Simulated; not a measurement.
# LiAl3 (Pm-3m): vibrational entropy S against temperature, fitted and tested on a withheld row

System: LiAl3 (Pm-3m), 1 Li and 3 Al in the cell. Cell as run: a = 4.000, b = 4.000, c = 4.000 Å, angles 90.0, 90.0, 90.0°, 4 atoms. From the study “Lattice dynamics of LiAl3 (Pm-3m)”.

Method: DFT PBEsol, scalar-relativistic, plane waves, PAW; PAW set soft_1. Settings shared by all rows: cutoff 420 eV, 12×12×12 k-mesh, 4×4×4 q-mesh, Methfessel-Paxton occupations, smearing width 0.2 eV, PAW set soft 1. These are harmonic frequencies at zero temperature: anharmonic shifts, linewidths and thermal expansion are left out.

Harmonic thermodynamic functions per atom, from the density of states. Interpolated from a 4×4×4 q mesh.

Results; the value marked ? is withheld:

```tsv
temperature (K)	vibrational entropy S (J/mol-atom/K)
0	0.00
50	0.85
100	5.27
200	15.96
300	24.44
400	31.00
500	36.27
600	?
700	44.40
800	47.66
900	50.56
1000	53.15
```

Fit the rows given and predict the vibrational entropy S at temperature = 600 K.

**Law.** At high temperature the harmonic entropy is S = 3R [ln(T/θ₀) + 1] + b/T², with kθ₀ the geometric mean of ħω, so S − 3R ln T is a straight line in 1/T² (3R = 24.943 J/(mol K), T in K). Only rows from 300 K up are used. In symbols, S − 3R ln T = c0 + c1 (10⁴/T²), with vibrational entropy S in J/mol-atom/K.

**Fit.** Least squares on 7 rows: the means are 0.0388556 for 10⁴/T² and -118.768 for S − 3R ln T; the sums about the means are Sxx = 0.00819644 and Sxy = 0.107131. So c1 = Sxy/Sxx = 13.0704 and c0 = -118.768 − c1 × 0.0388556 = -119.276.

```tsv
temperature (K)	10⁴/T²	S − 3R ln T	computed	fit	computed − fit
300	0.11111	-117.8317	24.44	24.448	-0.008
400	0.0625	-118.4475	31.00	30.988	0.012
500	0.04	-118.7435	36.27	36.260	0.010
700	0.020408	-119.0062	44.40	44.397	0.003
800	0.015625	-119.0769	47.66	47.665	-0.005
900	0.012346	-119.1149	50.56	50.560	0.000
1000	0.01	-119.1529	53.15	53.158	-0.008
```

The intercept is 3R (1 − ln θ₀), so θ₀ = exp(1 − c0/3R) = 324 K, or 225 cm⁻¹.

**Prediction.** At temperature = 600 K, 10⁴/T² = 0.027778, the fit gives S − 3R ln T = -118.9129, so the law predicts 40.648 J/mol-atom/K. The computed value is 40.65 J/mol-atom/K, within one unit of its last digit of the prediction. The row lies between fitted rows, so this is an interpolation.

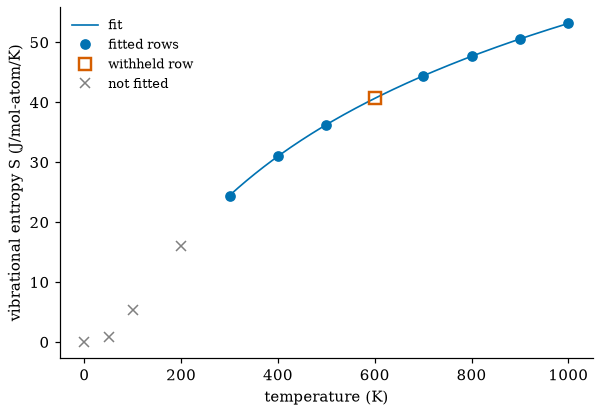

The rows, the fitted law and the withheld row.

The run (DFPT phonons, PBEsol, LiAl3, 4 atoms, k-mesh 12×12×12, cutoff 420 eV, q-mesh 4×4×4) took 8.1 min on 4 threads of Arm Neoverse V1, shared host.

[Logs are printed without paths, hosts, clocks, repeated set-up lines and the standing remarks that a program may print on its own settings, such as how far it seeks lower states.]

[Hosts, paths, dates, database ids (printed as entryN), source tags and the programs' standing remarks are cut or masked in the printed files.]
